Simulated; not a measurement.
# Bands by layer and vacuum level of the (100) face of hcp Re (12-atom slab), part 2 of 3

Aim: the bands that angle-resolved photoemission would see on the (100) face of hcp Re (12-atom slab), and the vacuum level. Spin–orbit coupling is left out of the bands unless a step names it.

DFT, PBEsol, plane-wave PAW, default files, scalar-relativistic.

So far, work function, upper face (eV): step 3 (relaxing the atoms) 4.80.

## 4. Layer-resolved bands, DOS and potential

This is the main run. States are solved along the surface zone's path and weighed by where they lie along the normal, since photoemission sees the top layers.

File input.yaml:

```yaml
crystal:
  lattice:
    - [2.7608, 0.0, 0.0]
    - [0.0, 4.4582, 0.0]
    - [0.0, 0.0, 26.7515889855]
  atoms:
    - { symbol: Re, position: [1.0, 0.25, 0.73232943] }
    - { symbol: Re, position: [0.5, 0.75, 0.7078430307] }
    - { symbol: Re, position: [0.5, 0.25, 0.6483869802] }
    - { symbol: Re, position: [1.0, 0.75, 0.6193047461] }
    - { symbol: Re, position: [1.0, 0.25, 0.559583325] }
    - { symbol: Re, position: [0.5, 0.75, 0.529791663] }
    - { symbol: Re, position: [0.5, 0.25, 0.470208337] }
    - { symbol: Re, position: [1.0, 0.75, 0.440416675] }
    - { symbol: Re, position: [1.0, 0.25, 0.3806952539] }
    - { symbol: Re, position: [0.5, 0.75, 0.3516130198] }
    - { symbol: Re, position: [0.5, 0.25, 0.2921569693] }
    - { symbol: Re, position: [1.0, 0.75, 0.26767057] }
kpoints:
  mp_grid: { grid: [14, 8, 1] }
scf:
  occupations: { method: fermi_dirac, width: 0.05 }
  n_extra_bands: 12
hamiltonian:
  xc: pbesol
  pseudopotentials: { kind: paw }
output:
  forces: true
  write_potential: true
  volumetric_format: []
  efg: { contact_densities: true }
  dos:
    projected: true
    de: 0.05
    e_range: [-30, 12]
    method: { smearing: { sigma: 0.15, scheme: gaussian } }
  eigenstates:
    kpoints:
      - [0.5, 0.0, 0.0]
      - [0.45833333, 0.0, 0.0]
      - [0.41666667, 0.0, 0.0]
      - [0.375, 0.0, 0.0]
      - [0.33333333, 0.0, 0.0]
      - [0.29166667, 0.0, 0.0]
      # [... 28 more points ...]
      - [0.5, 0.16666667, 0.0]
      - [0.5, 0.08333333, 0.0]
    e_range: [-8.0, 4.0]
    unfold:
      supercell_matrix: [[1, 0, 0], [0, 1, 0], [0, 0, 1]]
      layers:
        axis: 3
        edges: [0.118147, 0.366154, 0.401515, 0.598485, 0.633845, 0.881852]
```

The run is started by

```bash
$ dft run input.yaml --threads 4 --pin off --max-ram 12288MiB --backend cpu --events-out ev --progress --plain --runs-dir out
```

Numbers of over 12 decimals in the logs are rounded to 6 here.

What it wrote:

```text
[...]
Re: output.efg is read without spin–orbit coupling, which moves field gradients at and beside such atoms by some per cent and up to a factor of two; PAW files take it under magnetization.noncollinear and magnetization.spin_orbit
[...]
Crystal: 12 atoms, lattice volume = 329.264 Å³
Basis set: ecut = 420 eV, 6475 PW (Γ), exchange–correlation on 40×60×360 points (8 copies of the dense FFT grid, shifted against one another)
Bands: 102, of which v1, the nominal top of the filled ones, is band 90 counted from 1 (89 counted from 0)
Symmetry: 8 space group operations
[...]
k-points: 40 of 112
[...]
SCF iter   1: F=—  HF=-128841.976037 eV  |F-HF|=—  |Δ(HF+E_count)|=         —  Δρ=9.64e-3  dr2=2.41e0  ethr=1.77e-3  ⟨swp⟩=9.2  Hψ=19808  notcnv=0  defer=9
[...]
SCF iter   8: F=-128841.904252 eV  HF=-128841.904252 eV  |F-HF|=1.69e-8  |Δ(HF+E_count)|=   7.89e-8  Δρ=3.40e-6  dr2=6.95e-8  ethr=5.56e-11  ⟨swp⟩=16.5  Hψ=40160  notcnv=0
SCF 1 converged in 8 iterations: F = -128841.904252 eV  dr2 = 6.95e-8
[...]
SCF converged after 8 iterations
Free energy (F): -128841.904252 eV
[...]
Internal energy: -128841.812647 eV  (E = F + TS)
E sigma→0 (E₀):  -128841.858449 eV
Entropy (-TS):   -0.091605 eV (-7.634 meV/atom)
Fermi energy:    10.652191 eV
[...]
--- Forces (eV/Å), atoms counted from 1 ---
  atom   1  Re     0.00000000     0.00000000     0.01278644
  atom   2  Re     0.00000000     0.00000000     0.01874739
  atom   3  Re     0.00000000     0.00000000    -0.02486187
  atom   4  Re     0.00000000     0.00000000     0.00781973
  atom   5  Re     0.00000000     0.00000000    -0.19501162
  atom   6  Re     0.00000000     0.00000000     0.02474752
  atom   7  Re     0.00000000     0.00000000    -0.02474752
  atom   8  Re     0.00000000     0.00000000     0.19501162
  atom   9  Re     0.00000000     0.00000000    -0.00781973
  atom  10  Re     0.00000000     0.00000000     0.02486187
  atom  11  Re     0.00000000     0.00000000    -0.01874739
  atom  12  Re     0.00000000     0.00000000    -0.01278644
  max |Σ_I F_I| component: 2.26e-17 eV/Å
--- PAW observables at the nuclei: V_zz in 10²¹ V/m², potentials from the cell's mean, atoms counted from 1 ---
  atom   1  Re V_zz =   +51.337030   η = 0.4877   by run symmetry: allowed
            electrostatic potential = -15127.624232 V   contact ρ = 9531560.953741 e/Å³
  atom   2  Re V_zz =   +28.514750   η = 0.1552   by run symmetry: allowed
            electrostatic potential = -15127.577798 V   contact ρ = 9531548.174176 e/Å³
  atom   3  Re V_zz =    -3.778382   η = 0.8571   by run symmetry: allowed
            electrostatic potential = -15127.670285 V   contact ρ = 9531533.727951 e/Å³
  atom   4  Re V_zz =    -4.304663   η = 0.4531   by run symmetry: allowed
            electrostatic potential = -15127.767448 V   contact ρ = 9531512.825461 e/Å³
  atom   5  Re V_zz =    -5.629829   η = 0.0499   by run symmetry: allowed
            electrostatic potential = -15127.829595 V   contact ρ = 9531521.847751 e/Å³
  atom   6  Re V_zz =    -7.295735   η = 0.2268   by run symmetry: allowed
            electrostatic potential = -15127.827553 V   contact ρ = 9531521.372075 e/Å³
  atom   7  Re V_zz =    -7.295735   η = 0.2268   by run symmetry: allowed
            electrostatic potential = -15127.827553 V   contact ρ = 9531521.372075 e/Å³
  atom   8  Re V_zz =    -5.629829   η = 0.0499   by run symmetry: allowed
            electrostatic potential = -15127.829595 V   contact ρ = 9531521.847751 e/Å³
  atom   9  Re V_zz =    -4.304663   η = 0.4531   by run symmetry: allowed
            electrostatic potential = -15127.767448 V   contact ρ = 9531512.825461 e/Å³
  atom  10  Re V_zz =    -3.778382   η = 0.8571   by run symmetry: allowed
            electrostatic potential = -15127.670285 V   contact ρ = 9531533.727951 e/Å³
  atom  11  Re V_zz =   +28.514750   η = 0.1552   by run symmetry: allowed
            electrostatic potential = -15127.577798 V   contact ρ = 9531548.174176 e/Å³
  atom  12  Re V_zz =   +51.337030   η = 0.4877   by run symmetry: allowed
            electrostatic potential = -15127.624232 V   contact ρ = 9531560.953741 e/Å³
--- Band table (eV; the first three rows and the last of 40) ---
  k-point 0: bands = [... 86 lower, 9.9286, 10.0050, 10.0494, 10.1896, 10.2447, 10.2472, 10.5260, 10.6341, ... 8 higher]
  k-point 1: bands = [... 86 lower, 9.9411, 10.0518, 10.2135, 10.3172, 10.4725, 10.7497, 10.7906, 10.8219, ... 8 higher]
  k-point 2: bands = [... 86 lower, 9.7472, 9.9255, 10.2711, 10.5673, 10.6373, 10.7149, 10.8237, 11.0763, ... 8 higher]
  k-point 39: bands = [... 86 lower, 10.7929, 10.7929, 11.2615, 11.2615, 11.5900, 11.5900, 12.0492, 12.0492, ... 8 higher]
```

Wall time 80 s (4 threads of Intel Xeon at 2.50GHz (Skylake/Cascade Lake), shared host); peak memory 1.7 GiB.

This step gave:

| Quantity | Value |
| --- | --- |
| free energy | -128841.9043 eV |
| energy at zero smearing | -128841.8584 eV |
| smearing term TS | 0.09161 eV |
| Fermi energy | 10.65 eV |
| zero of energy | Fermi level |
| share of occupied states in no projected shell | 0.0212 of the occupied states in the window |
| DOS at the Fermi level | 11.29 states/eV/cell |
| work function, upper face | 4.782 eV |
| work function, lower face | 4.782 eV |

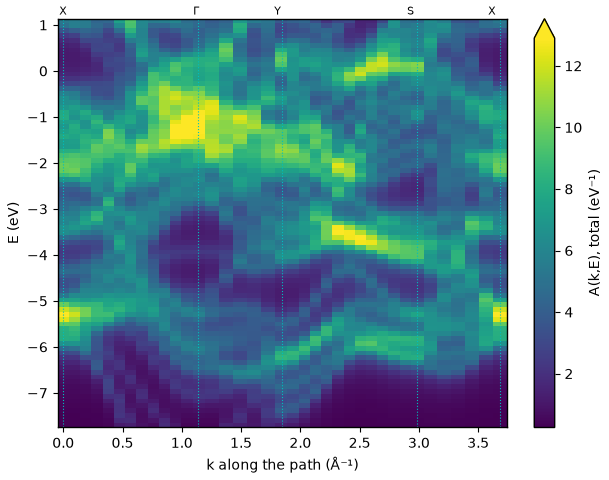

A(k,E), total over k along the path and E. Zero: Fermi level.

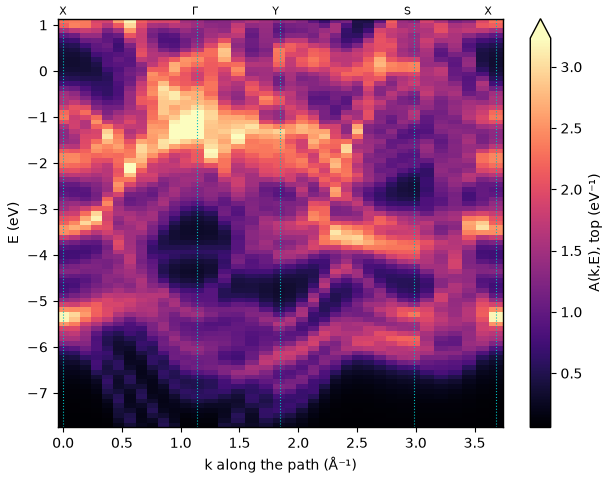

A(k,E), top over k along the path and E. Zero: Fermi level.

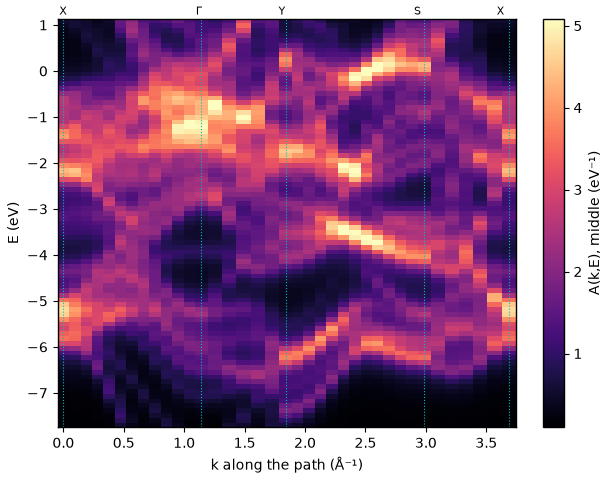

A(k,E), middle over k along the path and E. Zero: Fermi level.

Peaks of A(k,E) at the labelled points: for each region the eleven nearest the zero at most, each over 6 % of that point's highest, and the highest may be left out; weight and spread sum the levels within three half widths or 0.3 eV, so near peaks share levels. Peaks of the spectral function, the first 40 of 102 rows:

```csv
point,weight on,E (eV),A (1/eV),weight near the peak,rms spread of levels (eV)
X,total,-5.76,8.244,11,0.239
X,total,-5.32,13.41,14,0.279
X,total,-4.34,4.607,2,0.006
X,total,-3.46,6.655,5,0.156
X,total,-2.1,10.11,9,0.189
X,total,-1.4,7.896,11,0.386
X,total,-0.96,8.061,10,0.337
X,total,1.06,5.336,4,0.146
X,top,-5.34,3.299,2.922,0.234
X,top,-4.34,1.272,0.574,0.006
X,top,-3.46,2.605,1.936,0.145
X,top,-1.9,2.453,2.271,0.232
X,top,-0.98,2.339,2.245,0.278
X,top,-0.56,1.567,2.042,0.229
X,top,1.04,2.323,1.792,0.145
X,middle,-5.8,3.616,3.886,0.261
X,middle,-5.22,4.736,4.697,0.259
X,middle,-4.34,1.722,0.759,0.006
X,middle,-3.16,1.424,0.983,0.213
X,middle,-2.18,4.38,3.311,0.152
X,middle,-1.4,4.116,3.629,0.296
X,middle,-0.9,2.57,4.382,0.363
X,middle,-0.64,2.692,2.229,0.191
Γ,total,-7.04,2.293,2,0.282
Γ,total,-6.44,4.559,5,0.221
Γ,total,-6.04,5.745,6,0.278
Γ,total,-5.26,5.892,5,0.264
Γ,total,-3.92,2.289,1,0
Γ,total,-2.68,5.987,5,0.199
Γ,total,-2.36,6.351,8,0.347
Γ,total,-1.16,15.71,18,0.307
Γ,total,0.2,8.229,7,0.247
Γ,total,1.02,4.619,4,0.29
Γ,top,-7.04,0.611,0.423,0.267
Γ,top,-6.42,1.111,1.194,0.214
Γ,top,-6.04,1.391,1.414,0.27
Γ,top,-5.26,1.48,1.293,0.268
Γ,top,-3.92,0.601,0.27,0
Γ,top,-2.34,1.476,1.853,0.345
Γ,top,-1.9,2.139,2.608,0.353
```

The DOS has structure finer than the step of the table below, so its rows give means over 1 eV, whole bins alone (the curve runs from -11.6 to 0.825 eV). Peaks (eV: height): total -5.3: 13.1, -4.3: 12.7, -3.2: 15.4, -1.3: 17.5; Re 5d -5.2: 11.3, -4.3: 11.3, -3.2: 14.0, -1.3: 15.7; Re 6s -8.9: 0.919, -8.4: 1.10, -6.5: 3.02, -0.8: 1.22; Re 6p* -3.2: 0.463, -0.8: 0.915.

* holds the states left over by the projection beside any projected weight of its own. The DOS by E, zero at the Fermi level; means over each step; values in states/eV/cell:

```csv
E (eV),total,Re 5d,Re 6s,Re 6p*
-11,0,0,0,0
-10,0.0766,1.6e-4,0.0759,6.1e-4
-9,0.553,0.00788,0.534,0.0104
-8,1.13,0.0731,1.02,0.0340
-7,2.64,0.857,1.71,0.0715
-6,9.01,6.36,2.51,0.144
-5,10.5,9.02,1.32,0.192
-4,11.3,10.2,0.743,0.274
-3,11.6,10.7,0.650,0.337
-2,15.4,14.0,0.867,0.476
-1,16.0,14.2,1.06,0.749
0,10.7,9.35,0.686,0.673
```

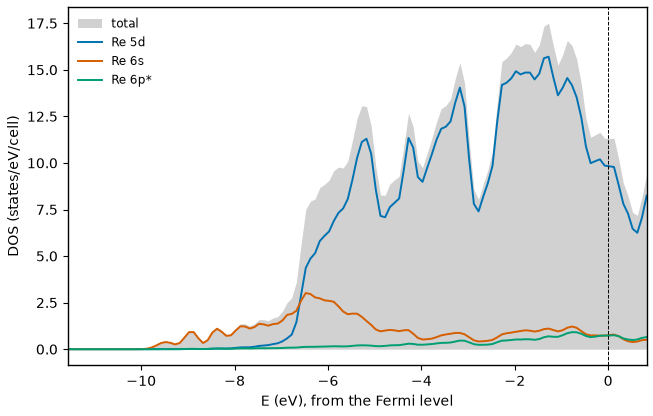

DOS against E.

Sums over each group's atoms; a table of it gives point samples, which can step over narrow peaks. Table of DOS of the group by E, zero at the Fermi level; 7 of 10 lines; values in states/eV:

```csv
E (eV),other layers: Re 5d,middle: Re 5d,layer 1: Re 5d,layer 2: Re 5d,layer 3: Re 5d,other layers: Re 6s,middle: Re 6s
-11,0,0,0,0,0,0,0
-10,7.6e-6,0,0,1.7e-6,2.0e-6,0.00355,0.00531
-9,0.00455,0.00254,8.2e-4,0.00103,9.3e-4,0.326,0.272
-8,0.0256,0.0259,0.00500,0.00669,0.00437,0.408,0.331
-7,0.175,0.152,0.0280,0.0361,0.0328,0.642,0.539
-6,2.83,2.02,0.306,0.386,0.811,1.12,0.849
-5,3.95,2.69,0.634,0.760,0.970,0.461,0.383
-4,3.78,3.65,0.513,0.720,0.947,0.265,0.167
-3,4.36,3.60,1.07,0.963,0.704,0.264,0.230
-2,6.15,4.85,1.30,1.32,1.06,0.368,0.283
-1,5.77,5.16,1.39,1.10,0.816,0.449,0.277
0,4.18,2.98,1.10,0.824,0.803,0.317,0.179
```

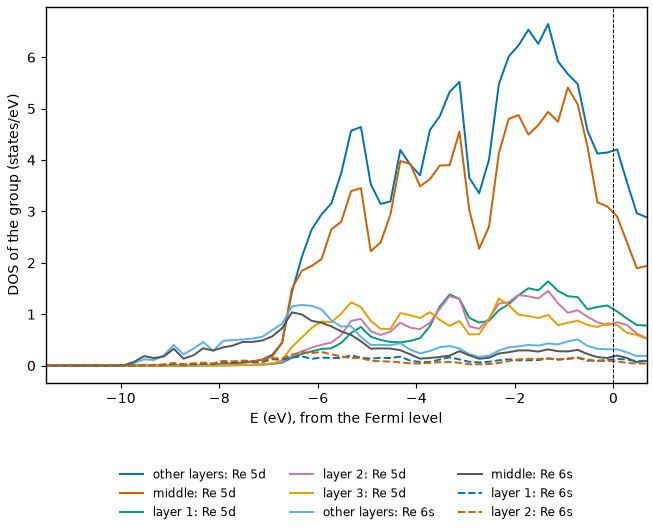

DOS of the group, plotted against E.

This run's widths, added to any smearing of the DOS itself: Gaussian 0.2 eV, Lorentzian 0.05 eV plus 0.03 an eV of depth. The intensity by binding energy, zero at the Fermi level; values in % of the maximum within 13 eV:

```csv
binding energy (eV),21.2 eV,150 eV,1486.7 eV,2984.3 eV,5414.7 eV
-1,0.964,0.972,0.972,0.974,0.980
0,34.6,34.8,34.6,34.6,34.7
1,92.8,92.4,93.3,93.4,93.5
2,94.7,94.0,94.9,94.8,94.7
3,71.2,70.8,71.2,71.1,71.0
4,63.0,61.9,63.8,63.9,63.9
5,57.9,59.2,59.1,59.4,60.1
6,39.7,44.4,42.5,43.6,46.0
7,5.98,10.1,7.82,8.58,10.4
8,1.47,4.10,2.60,3.07,4.24
9,0.612,2.24,1.31,1.61,2.34
10,0.334,0.572,0.442,0.487,0.596
11,0.229,0.287,0.257,0.268,0.295
```

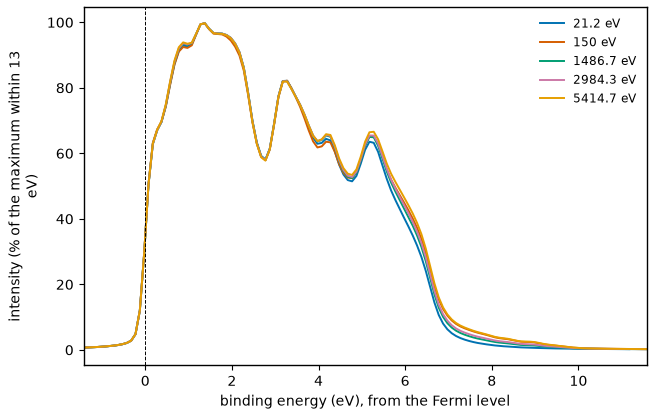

Intensity, plotted against binding energy.

Maxima picked by a test of local sharpness, so broad peaks and shoulders can be missing; peaks within 0.45 eV of a curve's cut are left out. Valence peaks, by row:

```csv
photon energy (eV),binding energy (eV),height (% of the maximum within 13 eV),main shell,its share (%)
21.2,5.2,63.82,Re 5d,99.72
21.2,4.2,64.65,Re 5d,99.7
21.2,3.2,82.62,Re 5d,99.66
21.2,1.35,100,Re 5d,99.58
150,5.2,65.53,Re 5d,92.97
150,4.2,63.83,Re 5d,95.78
150,3.25,82.57,Re 5d,96.77
150,1.35,100,Re 5d,96.57
150,0.9,92.51,Re 5d,96.07
1487,5.2,65.35,Re 5d,97
1487,4.2,65.72,Re 5d,98.22
1487,3.2,82.57,Re 5d,98.59
1487,1.35,100,Re 5d,98.45
1487,0.9,93.52,Re 5d,98.21
2984,5.2,65.81,Re 5d,95.82
2984,4.2,65.92,Re 5d,97.51
2984,3.2,82.52,Re 5d,98.01
2984,1.35,100,Re 5d,97.83
2984,0.9,93.69,Re 5d,97.49
5415,5.25,66.89,Re 5d,92.68
5415,4.2,66.15,Re 5d,95.8
5415,3.2,82.42,Re 5d,96.65
5415,1.35,100,Re 5d,96.35
5415,0.9,93.93,Re 5d,95.81
```

[end of part 2 of 3]

[Logs are printed without paths, hosts, clocks, repeated set-up lines and the standing remarks that a program may print on its own settings, such as how far it seeks lower states.]

[Hosts, paths, dates, database ids (printed as entryN), source tags and the programs' standing remarks are cut or masked in the printed files.]

[Maps of the electrostatic potential energy from the program leave out the sawtooth potential of an applied field or a dipole correction, so their vacuum need not be flat; work functions include it.]
